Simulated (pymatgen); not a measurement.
# SrMg₂Bi₂: X-ray and neutron lines compared

SrMg₂Bi₂ in the trigonal space group P3̄m1, a = 4.830 Å and c = 7.983 Å (computed by DFT). Both patterns were computed from this one structure by kinematic theory, for Cu Kα₁ radiation (1.5406 Å) and neutrons of 2.41 Å (nuclear scattering alone). The axis d doesn’t depend on the wavelength, so lines of the same planes stand at the same place.

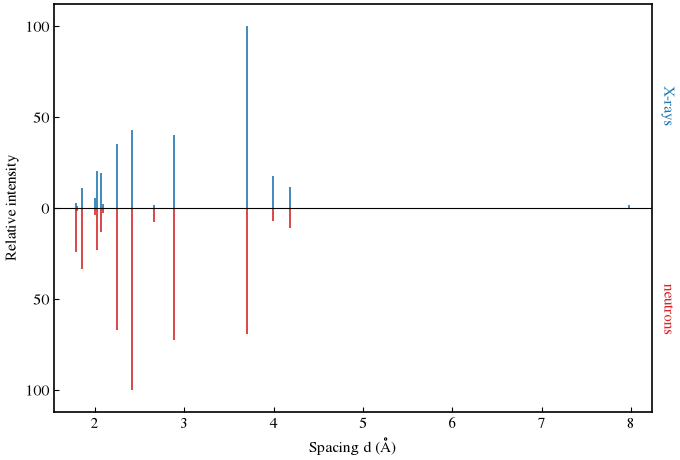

In the range that both cover, (011) (d = 3.705 Å) is the strongest line with X-rays and (110) (d = 2.415 Å) with neutrons. (110) goes from 43 % with X-rays to 100 % with neutrons. (011) goes from 100 % with X-rays to 69 % with neutrons. X-rays scatter from electrons, so Bi with 83 of them outweighs Mg with 12, and the atoms' scattering falls off towards small d. Neutrons scatter from nuclei, without such a fall-off, and with scattering lengths that have nothing to do with the number of electrons: 8.5 fm for Bi, 7.0 fm for Sr and 5.4 fm for Mg. The X-ray pattern was computed with the atoms at rest, the neutron pattern with B factors of 0.5 to 0.9 Å². Both patterns are scaled to their strongest line in the range shown; lines under about 0.5 % are missing. Whether SrMg₂Bi₂ takes this structure at room conditions isn't tested here.

What the underlying runs cost (pymatgen, SrMg2Bi2), all on 1 thread of Intel Xeon Platinum 8488C (Sapphire Rapids), shared host:

| run | wall time |
| --- | --- |
| X-ray powder pattern | 1.2 s |
| neutron powder pattern | 1.2 s |
